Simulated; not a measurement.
## Mending a geometry relaxation on CsC$_{8}$

System: CsC$_{8}$ (9 atoms in the cell).
Method of the first run: DFT, scan0x, plane waves, PAW.

The structure derives from a Materials Project entry. Text and figures count atoms from 1; the logs count them from 0 in places.

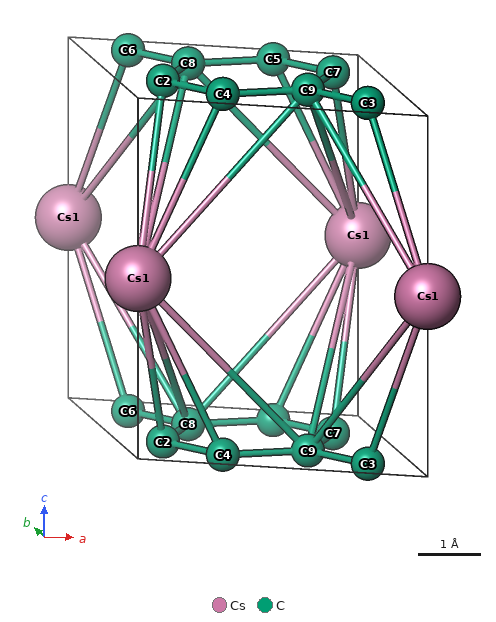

The starting structure (ball-and-stick view of the cell of the calculation, seen slightly off an axis; atoms are numbered from 1 in the order of the input).

## The input, the first run
```yaml
crystal:
  lattice:
    - [4.9511964648, 0.0, 0.0]
    - [-2.4755982324, 4.2878619176, 0.0]
    - [0.0, 0.0, 6.0382792167]
  atoms:
    - { symbol: Cs, position: [0.0, 0.0, 0.5] }
    - { symbol: C, position: [0.16647002, 0.33294003, 0.0] }
    - { symbol: C, position: [0.83352998, 0.16647002, 0.0] }
    - { symbol: C, position: [0.33294003, 0.16647002, 0.0] }
    - { symbol: C, position: [0.66705997, 0.83352998, 0.0] }
    - { symbol: C, position: [0.16647002, 0.83352998, 0.0] }
    - { symbol: C, position: [0.83352998, 0.66705997, 0.0] }
    - { symbol: C, position: [0.33333333, 0.66666667, 0.0] }
    - { symbol: C, position: [0.66666667, 0.33333333, 0.0] }
basis:
  ecutwfc: 420
kpoints:
  mp_grid: { grid: [12, 12, 6] }
hamiltonian:
  xc: scan0x
scf:
  occupations: { method: gaussian, width: 0.1 }
  max_iter: 75
output:
  forces: true
  eigenvalues: true
  stress: true
relax:
  adjacent_minimum: "off"
  f_tol: 0.01
  max_steps: 80
  cell: { stress_tol: 0.05 }
```

Command:
```bash
dft run input.yaml --threads 1 --pin off --max-ram 2560MiB --backend cpu --events-out ev --progress --plain --runs-dir out
```

Hardware: 1 thread of Intel Xeon (Granite Rapids), 192 GiB of memory available, shared host.

## Output (the first run)
```
Error: YAML parse error: error: line 21 column 7: hamiltonian.xc: unknown variant `scan0x`, expected one of `lda`, `lda-pw`, `pw92`, `pbe`, `pbesol`, `rpbe`, `revpbe`, `blyp`, `pbe0`, `revpbe0`, `b3lyp`, `b3lyp5`, `hse06`, `wpbeh`, `hiss`, `lc_wpbe`, `cam_b3lyp`, `hf`, `r2scan`, `r2scanh`, `r2scan0`, `r2scan50`
  --> <input>:21:7
   |
19 |   mp_grid: { grid: [12, 12, 6] }
20 | hamiltonian:
21 |   xc: scan0x
   |       ^ hamiltonian.xc: unknown variant `scan0x`, expected one of `lda`, `lda-pw`, `pw92`, `pbe`, `pbesol`, `rpbe`, `revpbe`, `blyp`, `pbe0`, `revpbe0`, `b3lyp`, `b3lyp5`, `hse06`, `wpbeh`, `hiss`, `lc_wpbe`, `cam_b3lyp`, `hf`, `r2scan`, `r2scanh`, `r2scan0`, `r2scan50`
22 | scf:
23 |   occupations: { method: gaussian, width: 0.1 }
   |
```

Q: What went wrong, and how is the input to be mended?

A: The input was spoiled on purpose: an unknown functional (`hamiltonian.xc`). The program refused the input: “YAML parse error: error: line 21 column 7: hamiltonian.xc: unknown variant `scan0x`, expected one of `lda`, `lda-pw`, `pw92`, `pbe`, `pbesol`, `rpbe`, `revpbe`, `blyp`, `pbe0`, `revpbe0`, `b3lyp`, `b3lyp5`, `hse06`, `wpbeh`, `hiss`, `lc_wpbe`, `cam_b3lyp`, `hf`, `r2scan`, `r2scanh`, `r2scan0`, `r2scan50` …”

A run of the same system that converges differs from this input as follows (lines with − go, lines with + come):
```diff
-  xc: scan0x
+  xc: pbe
-  max_iter: 75
```

## Output, shortened to warnings, some set-up lines, iterations and results (the second run)
```
Basis set: ecut = 420 eV, 2511 PW (Γ), exchange–correlation on 72×72×90 points (8 copies of the dense FFT grid, shifted against one another)
Symmetry: 24 space group operations
k-points: 76 of 864
Initial density: superposition of atomic densities (neutral atoms: chi_scale 0, normalization atom), corrected by the library's trained network
[...]
SCF iter   1: F=—  HF=-7678.786656 eV  |F-HF|=—  |Δ(HF+E_count)|=         —  Δρ=3.92e-3  dr2=6.61e-2  ethr=1.77e-3  ⟨swp⟩=8.3  Hψ=12869  notcnv=0  defer=6
SCF iter   2: F=—  HF=-7678.775515 eV  |F-HF|=—  |Δ(HF+E_count)|=   1.11e-2  Δρ=1.26e-3  dr2=3.01e-3  ethr=1.61e-4  ⟨swp⟩=2.3  Hψ=4391  notcnv=0  defer=201
SCF iter   3: F=—  HF=-7678.775835 eV  |F-HF|=—  |Δ(HF+E_count)|=   3.20e-4  Δρ=5.80e-4  dr2=1.38e-3  ethr=7.33e-6  ⟨swp⟩=2.4  Hψ=3395  notcnv=0  defer=201
SCF iter   4: F=—  HF=-7678.775610 eV  |F-HF|=—  |Δ(HF+E_count)|=   2.25e-4  Δρ=1.03e-4  dr2=3.64e-5  ethr=3.37e-6  ⟨swp⟩=2.0  Hψ=3470  notcnv=0  defer=201
SCF iter   5: F=—  HF=-7678.775616 eV  |F-HF|=—  |Δ(HF+E_count)|=   5.96e-6  Δρ=2.19e-5  dr2=8.43e-7  ethr=8.87e-8  ⟨swp⟩=2.1  Hψ=3273  notcnv=0  defer=201
[... 32 lines ...]
SCF iter   3: F=—  HF=-7678.789432 eV  |F-HF|=—  |Δ(HF+E_count)|=  2.66e-10  Δρ=4.81e-7  dr2=9.91e-10  ethr=1.52e-11  ⟨swp⟩=2.2  Hψ=3255  notcnv=0
SCF iter   4: F=—  HF=-7678.789432 eV  |F-HF|=—  |Δ(HF+E_count)|=  1.23e-10  Δρ=2.58e-7  dr2=2.18e-10  ethr=2.42e-12  ⟨swp⟩=2.1  Hψ=3439  notcnv=0
SCF iter   5: F=-7678.789432 eV  HF=-7678.789432 eV  |F-HF|=3.64e-12  |Δ(HF+E_count)|=  2.46e-11  Δρ=5.44e-8  dr2=9.48e-12  ethr=1.00e-12  ⟨swp⟩=7.7  Hψ=10209  notcnv=0
SCF 6 converged in 5 iterations: F = -7678.789432 eV  dr2 = 9.48e-12
relax step   6: F+E_penalty+E_count = -7678.78943206 eV  Δ(F+E_penalty+E_count) = -6.398e-4 eV  max|allowed force component| = 1.194e-4 eV/Å  Δτ_max = 0.0000 Å  P = +0.011 …
basis re-selected at this cell: Δ(F+E_penalty+E_count) = -6.398e-4 eV, ΔP = +0.004 GPa vs the last step (what re-selecting the basis moved, of the pressure what is left beyond the Pulay correction that the steps carried, after the strain that the cell walked since its last selection, with what the …
SCF converged after 5 iterations
Free energy (F): -7678.789432 eV
Harris-Foulkes:  -7678.789432 eV  (|F-HF|=3.64e-12)
Internal energy: -7678.778120 eV  (E = F + TS)
E sigma→0 (E₀):  -7678.783776 eV
Entropy (-TS):   -0.011312 eV (-1.257 meV/atom)
Fermi energy:    7.297951 eV
--- Per-component energies (eV) ---
  E_band       = -135.708387
  E_kinetic    = 872.082814
  E_local      = -2443.281237  (includes V_loc(G=0)·N_el)
  E_nonlocal   = 246.988240
  E_hartree    = 933.747488
  E_xc         = -559.859895
  E_vxc        = -604.103071  (∫ρ·V_xc dr)
  E_paw        = -5861.238567  (= ΣΔE_a)
  E_vpaw       = -74.890304  (= ΣTr[D̂ρ^β])
  E_aug_tail   = 0.000055  (compensation charges beyond the density's cutoff)
  E_ewald      = -867.217019
  E_smearing   = -0.011312  (= −TS)
  E_closure    = 0.000000  (closes the sum)
  Σ components = -7678.789432   (vs F -7678.789432, Δ=0.00e0)
--- Forces (eV/Å), atoms counted from 1 ---
  atom   1  Cs    -0.00000000    -0.00000000     0.00000000
  atom   2  C      0.00000000     0.00011943     0.00000000
  atom   3  C     -0.00010343     0.00005971     0.00000000
  atom   4  C      0.00010343     0.00005971     0.00000000
  atom   5  C     -0.00010343    -0.00005971     0.00000000
  atom   6  C      0.00010343    -0.00005971     0.00000000
  atom   7  C      0.00000000    -0.00011943     0.00000000
  atom   8  C      0.00000000     0.00000000     0.00000000
  atom   9  C      0.00000000    -0.00000000     0.00000000
  max |Σ_I F_I| component: 8.33e-17 eV/Å
--- Stress (GPa, compression-positive) ---
        0.001649      -0.000000       0.000000
        0.000000       0.001649       0.000000
        0.000000       0.000000       0.030442
  P = ⅓ Tr σ = 0.0112 GPa (0.112 kbar)
--- Relaxed structure (4 steps of the walk, 4 accepted, 2 SCFs on fresh bases) ---
  F+E_penalty+E_count = -7678.78943206 eV   max|allowed force component| = 1.194e-4 eV/Å   (the final SCF, on the basis selected at the relaxed cell)
  cell:  # Å, volume = 131.0497 Å³
    - [4.972598531707434, 0.0, 0.0]
[...]
```

## The two runs side by side

| quantity | the first run | the second run |
| --- | --- | --- |
| outcome | refused | converged |
| free energy per atom (eV) | – | −853.1988 |
| gap on the mesh (eV) | – | 0.00 |
| pressure (GPa) | – | 0.01 |
| volume per atom (Å³) | – | 14.56 |
| largest force (eV/Å) | – | 0.000 |
| SCF iterations | – | 30 |
| irreducible k-points | – | 76 |
